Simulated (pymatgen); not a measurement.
# Replacing Sr by Ca in SrN₂: what the powder lines tell

SrN₂ in the tetragonal space group I4/mmm, with a = 3.812 Å and c = 6.283 Å. Kinematic patterns for neutrons of 2.52 Å, with 50 % of the Sr atoms replaced at random by Ca. Each pattern is scaled to its strongest line.

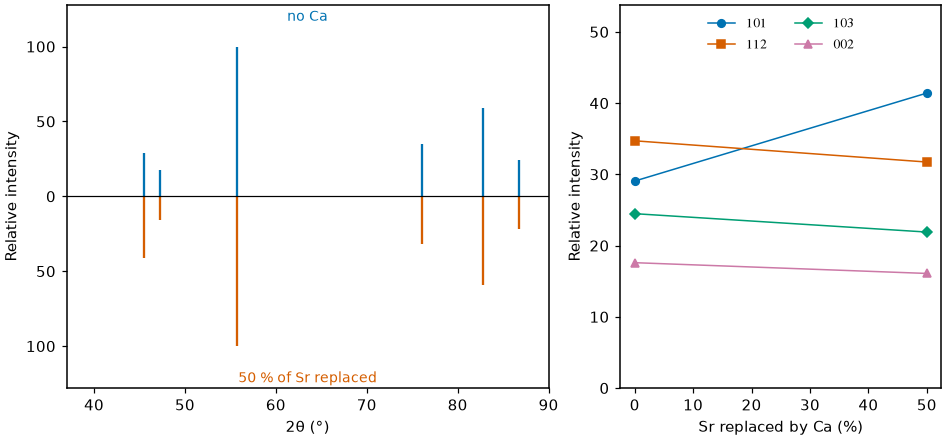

(101) at 45.49° changes most, from 29 % of the strongest line to 41 %. For neutrons Sr has a scattering length of 7.0 fm and Ca one of 4.7 fm, so the site's average goes to 5.9 fm. The cell was kept fixed, so the lines stay where they are; in a real solid solution the lattice constants would change too and shift them.

Unless a measurement is named, the values are calculated.

Run times and hardware (pymatgen, neutron powder pattern, SrN2): 2 runs, 1 to 1.1 s each, on 1 thread of AMD EPYC 9R45 (Zen 5), shared host.
